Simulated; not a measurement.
# Paramagnetic NMR shifts of K₂NaCrF₆ against temperature

K₂NaCrF₆ in the cubic space group Fm3̄m. Each Cr ion has spin 3/2; the little of its spin density that sits at the other nuclei shifts their NMR lines. That density was computed with PBEsol (U = 3.7 eV on Cr), relaxed atoms and all moments parallel, and scaled down to the polarisation that a field gives above the ordering temperature, as S(S + 1)/(T − θ), with θ set to zero, which leaves the size of the shifts rough.

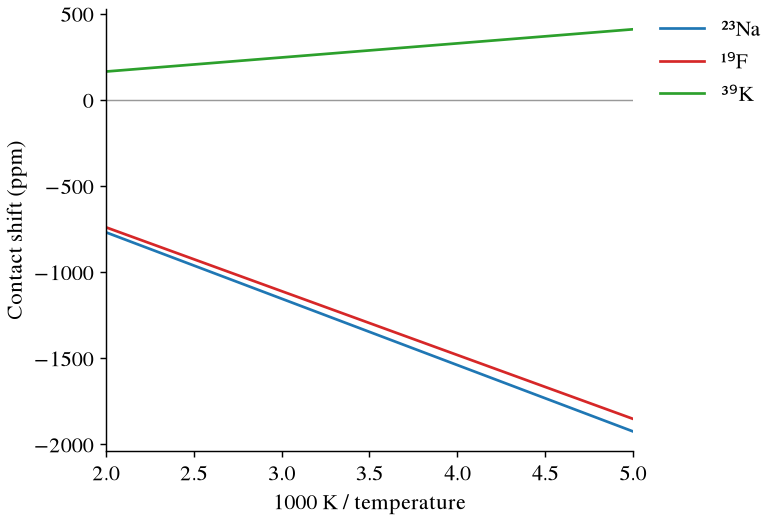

Na and F shift about equally far; that of Na goes from −1750 ppm at 220 K to −802 ppm at 480 K. Against 1/T the curves are straight lines through the origin, as θ = 0 makes them obey Curie's law; couplings between the moments would shift them. Where the shift is negative, as on Na and F, the spin density at the nucleus points against the moments. A line that moves so with temperature is how one tells a paramagnetic shift from an ordinary chemical shift, which hardly moves. Orbital shifts and those from an anisotropic g aren't included.

Cost of the run (SCF and fields at the nuclei, PBEsol+U, spin-polarised, K2NaCrF6, 20 atoms, k-mesh 5×5×5, cutoff 420 eV): 28 s of wall time on 4 threads of Arm Neoverse V2, shared host.
